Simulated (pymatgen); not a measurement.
# CaCu₂O₃ with part of its Ca replaced by Ba

CaCu₂O₃, orthorhombic, space group Pmmn (No. 59), a = 4.110 Å, b = 9.850 Å and c = 3.470 Å. Kinematic patterns for Co Kα radiation (1.7903 Å), with 5 %, 10 % and 20 % of the Ca atoms replaced at random by Ba. Each pattern is scaled to its strongest line.

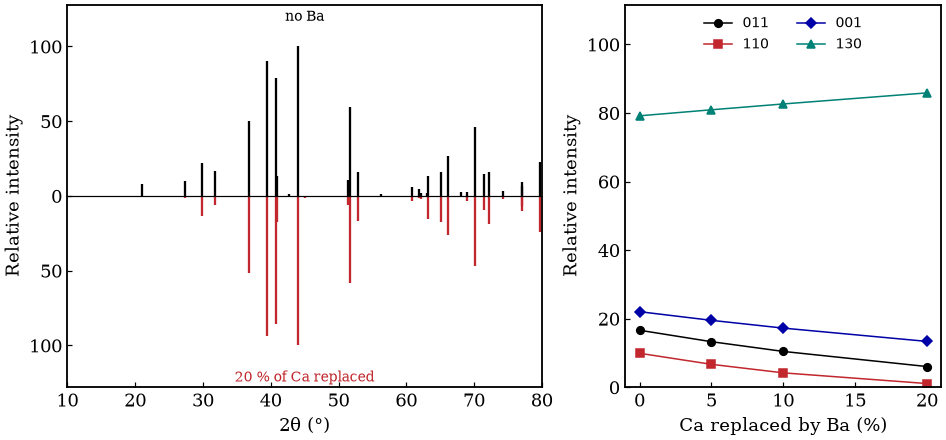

(011) at 31.75° changes most, from 17 % of the strongest line to 6 %. Ba has 56 electrons, Ca 20, so the site scatters X-rays more strongly, and lines in which it adds to or cancels the other atoms grow or fade. The cell was kept fixed, so the lines stay where they are; in a real solid solution the lattice constants would change too and shift them.

Values given without a source come from calculations.

Run times and hardware (pymatgen, X-ray powder pattern, CaCu2O3): 4 runs, 1.6 s each, on 1 thread of Arm Neoverse V1, shared host.
